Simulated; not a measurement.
# Single-point calculation, with input and output: Cu

Cu (2 atoms in the cell), computed with DFT PBE, scalar-relativistic, plane waves, PAW, PAW set soft_1, no spin polarisation.

The structure derives from a Materials Project entry. Figures and captions count atoms from 1; the log counts them from 0 in places.

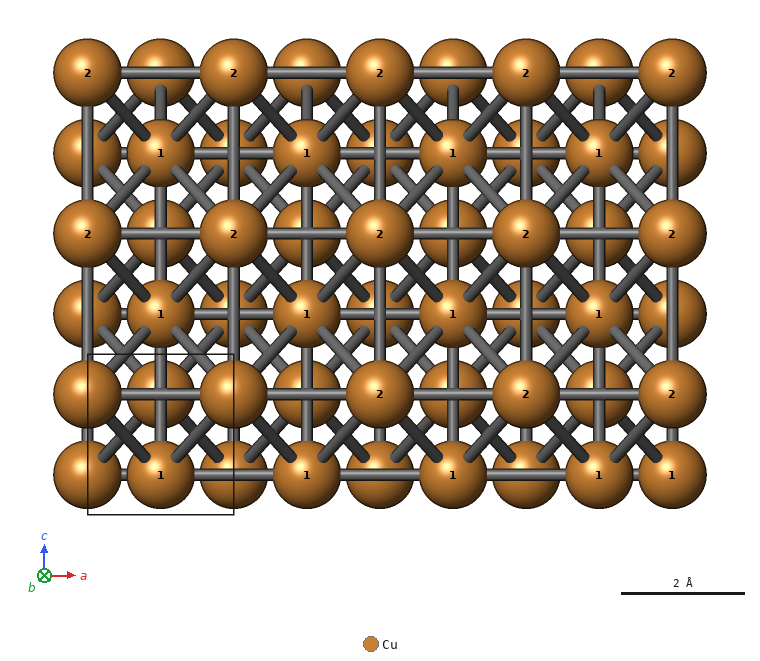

Fig. 1: The structure as given in the input (ball-and-stick view of the cell 2 times as large as that of the calculation, set on its symmetry axes, repeated 4 × 1 × 3, along the b axis; atoms are numbered from 1 in the order of the input). An atom can appear more than once, as a periodic image.

**Key numbers**

```csv
quantity,value
outcome,converged
space group (tolerance 0.01 Å),Cmcm (63)
electrons treated,38
free energy,−13249.9857 eV
Fermi energy,13.929 eV
gap on the k-point mesh,none (metallic)
pressure,−5.62 GPa
largest force (length of the vector),0.038 eV/Å
hardware,"2 threads of Arm Neoverse V1, 24 GiB of memory available, shared host"
wall time,39 s (CPU time 78 s)
peak memory,0.97 GiB
```

**Input file**
```yaml
crystal:
  lattice:
    - [1.1972362947, -4.2211728623, 0.0]
    - [1.1972362947, 4.2211728623, 0.0]
    - [0.0, 0.0, 2.6329008669]
  atoms:
    - { symbol: Cu, position: [0.1340351705, 0.8659648295, 0.25] }
    - { symbol: Cu, position: [0.8659648295, 0.1340351705, 0.75] }
basis:
  ecutwfc: 520.0
kpoints:
  mp_grid: { grid: [20, 20, 20] }
hamiltonian:
  xc: pbe
  pseudopotentials: { kind: paw, paw: { folder: soft_1 } }
scf:
  occupations: { method: gaussian, width: 0.15 }
output:
  forces: true
  stress: true
  eigenvalues: true
  write_density: true
  write_potential: true
  elf: true
  volumetric_format: npy
```

Run as:
```bash
dft run input.yaml --threads 2 --pin off --max-ram 4096MiB --backend cpu --events-out ev --progress --plain --runs-dir out
```

**The program's output**
```
Engine: dft, aarch64-unknown-linux-gnu
Pseudopotentials: kind: paw
Pseudopotential: Cu, paw, valence charge 19, recommended cutoff 420 eV (normal), [file]
Functional definition: PBE
  parameter kappa = 0.804
  parameter beta = 0.06672455060314922
  exchange = pbe_x(kappa = kappa, mu = beta*pi^2/3)
  correlation = pbe_c(beta = beta)
Crystal: 2 atoms, lattice volume = 26.612 Å³
Basis set: ecut = 520 eV, 731 PW (Γ), exchange–correlation on 72×72×40 points (8 copies of the dense FFT grid, shifted against one another)
Bands: 23, of which v1, the nominal top of the filled ones, is band 19 counted from 1 (18 counted from 0)
Symmetry: 8 space group operations
Space group: Cmcm (ITA 63), of the structure as read, at distance tolerance 3.0e-5 Å
k-points: 1221 of 8000
Non-local potential: Cu, projectors of the file, l = 0: 3, l = 1: 2, l = 2: 3, l = 3: 1
PAW form: soft (Blöchl's): semilocal exchange-correlation on the pseudo side does not see the compensation charge
PAW one-centre angular grid: Cu, 590 points (default); XC on 64 Gauss nodes
Initial density: superposition of atomic densities (chi_scale 0.1, normalization cell)
Initial wavefunctions: pseudopotential atomic-orbital guess
Functional: x = pbe(κ = 0.804, μ = 0.2195149727645171), c = pbe(β = 0.06672455060314922)
SCF iter   1: F=—  HF=-13251.618848 eV  |F-HF|=—  |Δ(HF+E_count)|=         —  Δρ=2.41e-1  dr2=9.50e0  ethr=3.10e-3  ⟨swp⟩=3.9  Hψ=98435  notcnv=0
preconditioner: auto → Kerker (q_TF=auto, 2.895 Å⁻¹)  [metal: Δε(μ)=0.002 eV  Ē_g=8.708 eV  σ=0.150 eV  W_gap=0.01  n_scr=12 (ndim 8)  ℏωp=33.8 eV  f_vac=0.000  D(μ)=0.98/eV (n_scr^D=4)]
SCF iter   2: F=—  HF=-13250.270476 eV  |F-HF|=—  |Δ(HF+E_count)|=    1.35e0  Δρ=6.65e-2  dr2=9.48e-1  ethr=3.10e-3  ⟨swp⟩=2.4  Hψ=59925  notcnv=0  defer=149
SCF iter   3: F=—  HF=-13250.035019 eV  |F-HF|=—  |Δ(HF+E_count)|=   2.35e-1  Δρ=4.15e-2  dr2=3.87e-1  ethr=2.50e-3  ⟨swp⟩=2.0  Hψ=38628  notcnv=0  defer=149
SCF iter   4: F=—  HF=-13249.967297 eV  |F-HF|=—  |Δ(HF+E_count)|=   6.77e-2  Δρ=8.74e-3  dr2=1.55e-2  ethr=1.02e-3  ⟨swp⟩=2.2  Hψ=43098  notcnv=0  defer=149
SCF iter   5: F=—  HF=-13249.984548 eV  |F-HF|=—  |Δ(HF+E_count)|=   1.73e-2  Δρ=1.92e-3  dr2=6.77e-4  ethr=4.07e-5  ⟨swp⟩=2.0  Hψ=51104  notcnv=0  defer=149
SCF iter   6: F=—  HF=-13249.985696 eV  |F-HF|=—  |Δ(HF+E_count)|=   1.15e-3  Δρ=6.29e-4  dr2=8.93e-5  ethr=1.78e-6  ⟨swp⟩=2.7  Hψ=51149  notcnv=0  defer=149
SCF iter   7: F=—  HF=-13249.985711 eV  |F-HF|=—  |Δ(HF+E_count)|=   1.48e-5  Δρ=1.33e-4  dr2=5.03e-6  ethr=2.35e-7  ⟨swp⟩=2.1  Hψ=49718  notcnv=0  defer=149
SCF iter   8: F=—  HF=-13249.985714 eV  |F-HF|=—  |Δ(HF+E_count)|=   2.79e-6  Δρ=2.42e-5  dr2=2.83e-7  ethr=1.32e-8  ⟨swp⟩=2.5  Hψ=40202  notcnv=0  defer=149
SCF iter   9: F=-13249.985714 eV  HF=-13249.985714 eV  |F-HF|=9.72e-9  |Δ(HF+E_count)|=   4.93e-8  Δρ=7.30e-6  dr2=1.78e-8  ethr=2.63e-10  ⟨swp⟩=8.5  Hψ=172251  notcnv=0
SCF 1 converged in 9 iterations: F = -13249.985714 eV  dr2 = 1.78e-8
  greatest PAW one-centre occupation: 1.000 electrons in one spin orbital (limit 2), on the Cu atom at site 1 (counted from 0), in its partial waves of l = 0
```

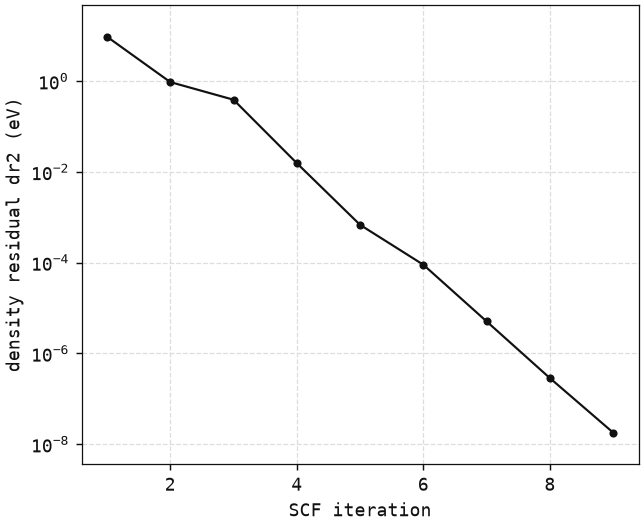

Fig. 2: Convergence of the self-consistent field: density residual dr2 against the SCF iteration. The residual falls at every step.

```
SCF converged after 9 iterations
Free energy (F): -13249.985714 eV
Harris-Foulkes:  -13249.985714 eV  (|F-HF|=9.72e-9)
Internal energy: -13249.978066 eV  (E = F + TS)
E sigma→0 (E₀):  -13249.981890 eV
Entropy (-TS):   -0.007648 eV (-3.824 meV/atom)
Fermi energy:    13.928530 eV
--- Per-component energies (eV) ---
  E_band       = -815.143753
  E_kinetic    = 520.675662
  E_local      = -9556.385243  (includes V_loc(G=0)·N_el)
  E_nonlocal   = 1786.754669
  E_hartree    = 4051.047305
  E_xc         = -136.146414
  E_vxc        = -175.686338  (∫ρ·V_xc dr)
  E_paw        = -3635.166888  (= ΣΔE_a)
  E_vpaw       = -1492.607591  (= ΣTr[D̂ρ^β])
  E_aug_tail   = 0.000735  (compensation charges beyond the density's cutoff)
  E_ewald      = -6280.757892
  E_smearing   = -0.007648  (= −TS)
  E_closure    = -0.000000  (closes the sum)
  Σ components = -13249.985714   (vs F -13249.985714, Δ=0.00e0)
--- Forces (eV/Å), atoms counted from 1 ---
  atom   1  Cu     0.00000000     0.03834704     0.00000000
  atom   2  Cu     0.00000000    -0.03834704     0.00000000
  max |Σ_I F_I| component: 0.00e0 eV/Å
--- Stress (GPa, compression-positive) ---
        5.694417       0.000000       0.000000
        0.000000     -10.856445       0.000000
        0.000000       0.000000     -11.687718
  P = ⅓ Tr σ = -5.6166 GPa (-56.166 kbar)
--- Band table (eV; the first three rows and the last of 1221) ---
  k-point 0: bands = ["-98.3699", "-98.3610", "-55.7680", "-55.7154", "-55.7060", "-55.6993", "-55.6987", "-55.6937", "5.4358", "9.5192", "10.0983", "10.4619", "11.2197", "11.5195", "12.0393", "12.2734", "12.3616", "12.4657", "12.5697", "13.7309", "17.6630", "26.5618", "31.5260"]
  k-point 1: bands = ["-98.3698", "-98.3610", "-55.7675", "-55.7163", "-55.7059", "-55.6996", "-55.6987", "-55.6948", "5.4923", "9.5484", "10.1071", "10.4671", "11.2072", "11.5328", "12.0359", "12.2490", "12.3772", "12.4117", "12.4616", "13.9492", "17.6827", "25.8555", "32.2942"]
  k-point 2: bands = ["-98.3694", "-98.3609", "-55.7660", "-55.7188", "-55.7055", "-55.7006", "-55.6986", "-55.6980", "5.6609", "9.6309", "10.1344", "10.4812", "11.1712", "11.5697", "12.0252", "12.1124", "12.1975", "12.4034", "12.4508", "14.4330", "17.7440", "24.3895", "32.5696"]
  k-point 1220: bands = ["-98.3624", "-98.3624", "-55.7631", "-55.7631", "-55.7115", "-55.7115", "-55.6996", "-55.6996", "9.3588", "9.3588", "10.5267", "10.5267", "11.9653", "11.9653", "12.2786", "12.2786", "12.4597", "12.4597", "12.9677", "12.9677", "16.6641", "16.6641", "29.4702"]
```

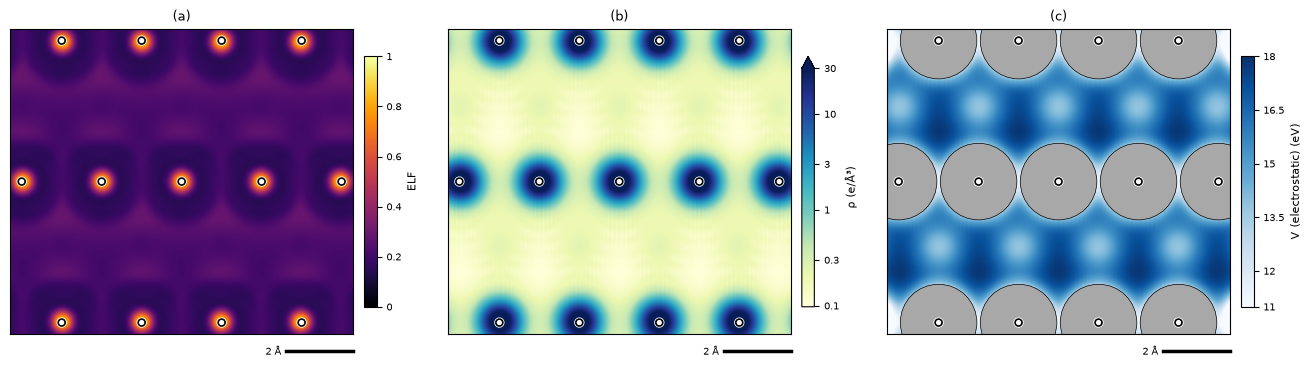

Fig. 3: (a) electron localisation function; (b) valence pseudo-density; (c) electrostatic potential energy of an electron on the (001) plane of the conventional cell. Circles mark the nuclei in the plane (Cu). Grey discs, where drawn, cover atomic cores. Cu–Cu (2.39 Å): the density is about 0.33 e/Å³ at the midpoint; the ELF is about 0.20 at the midpoint (no localised pair between them). Away from the nuclei the density in this plane falls to 0.1 e/Å³ at its lowest. The strong features right at Cu lie inside the PAW spheres (semicore, d or f shells) and say nothing about bonding. Outside the cores the potential energy rises away from the atoms and is highest about 1.9 Å from the nearest atoms; outside the discs it spans about 7 eV, and its zero is arbitrary. The fields are those of the smooth PAW valence density.

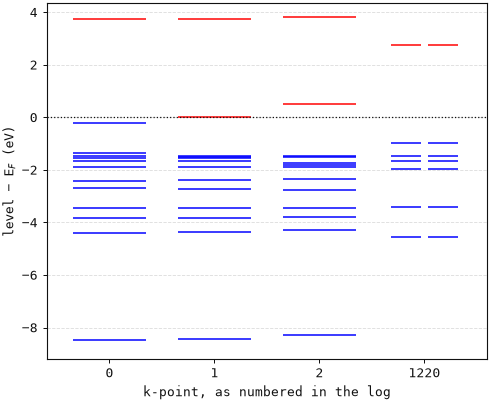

Fig. 4: Kohn–Sham levels near the Fermi level (dotted) at the few k-points that the log prints; levels within 0.02 eV of each other stand side by side. The system is metallic on the full mesh.
